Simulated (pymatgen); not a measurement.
# Ti₆O seen with X-rays and with neutrons

Ti₆O, trigonal, space group P3̄1c (No. 163); a = 5.140 Å and c = 9.480 Å. The two patterns below are simulations from the same structure, for X-rays of 0.1173 Å and neutrons of 1.1545 Å (without magnetic scattering). The axis Q = 4π sin θ/λ doesn’t depend on the wavelength, so lines of the same planes stand at the same place.

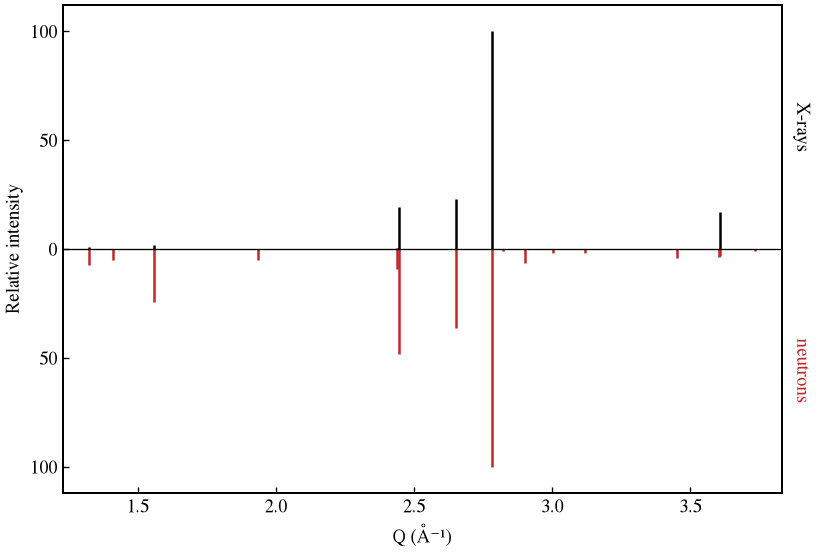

(21̄2), at d = 2.259 Å, is the strongest line with both in the range shown. (110) goes from 19 % with X-rays to 48 % with neutrons. X-rays scatter from electrons, so Ti with 22 of them outweighs O with 8, and the atoms' scattering falls off towards high Q. Neutrons scatter from nuclei, without such a fall-off, and with scattering lengths that have nothing to do with the number of electrons: −3.4 fm for Ti and 5.8 fm for O. The negative sign of Ti means a phase opposite to that of the other nuclei. The X-ray pattern was computed with B factors of 1.4 to 1.6 Å², the neutron pattern with B factors of 1.4 to 1.7 Å². Both patterns are scaled to their strongest line in the range shown; lines under about 0.5 % are missing.

What the underlying runs cost (pymatgen, Ti6O), all on 1 thread of Arm Neoverse V2, shared host:

| run | wall time |
| --- | --- |
| X-ray powder pattern | 1.3 s |
| neutron powder pattern | 1.3 s |
